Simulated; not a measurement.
```
CELL_PARAMETERS angstrom
3.12408 0.00000 0.00000
-1.56204 2.70554 0.00000
0.00000 0.00000 3.44101
ATOMIC_POSITIONS crystal
Hf 0.00000 0.00000 0.00000
B 0.33333 0.66667 0.50000
B 0.66667 0.33333 0.50000
```

Space group P6/mmm.

Computed with DFT, PBEsol, PAW with the program's default frozen-core files, scalar-relativistic; relaxation of cell and atoms.

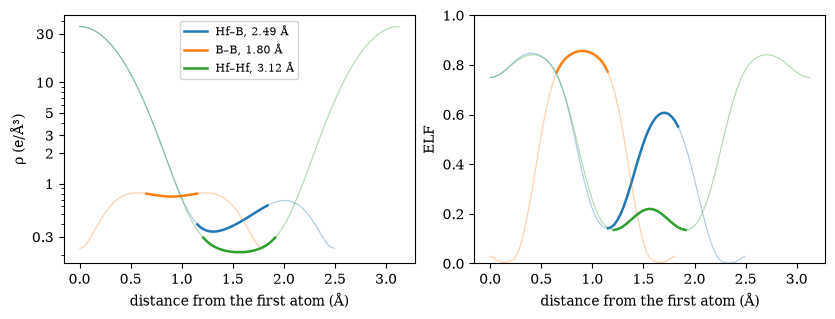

HfB2. Valence pseudo-density and ELF along straight lines between neighbouring atoms. Thin, pale parts lie inside the atomic spheres.

Core electrons are frozen (PAW), and the valence fields are smoothed inside the atomic spheres.

Question: What can be read from the curves?

Answer: Hf–B (2.49 Å): the density is about 0.34 e/Å³ at the midpoint; the ELF peaks at about 0.60 in the valence shell of B, 0.8 Å from its nucleus, and is about 0.20 at the midpoint.
B–B (1.80 Å): ρ at the midpoint is about 0.75 e/Å³; the ELF peaks at about 0.85 between the atoms.
Hf–Hf (3.12 Å): ρ at the midpoint is about 0.21 e/Å³; the ELF is about 0.20 at the midpoint: no shared electron pair shows on this line.

Cost: the PBEsol relaxation behind this (3 atoms in its input) took 13 s (wall time) on one thread of Intel Xeon 6975P-C (Granite Rapids), with a peak memory of 0.46 GiB. Launch command: `dft run input.yaml --threads 1 --pin off --max-ram 3072MiB --backend cpu --events-out ev --progress --plain --runs-dir out`. The host was shared, and the program was a development build.
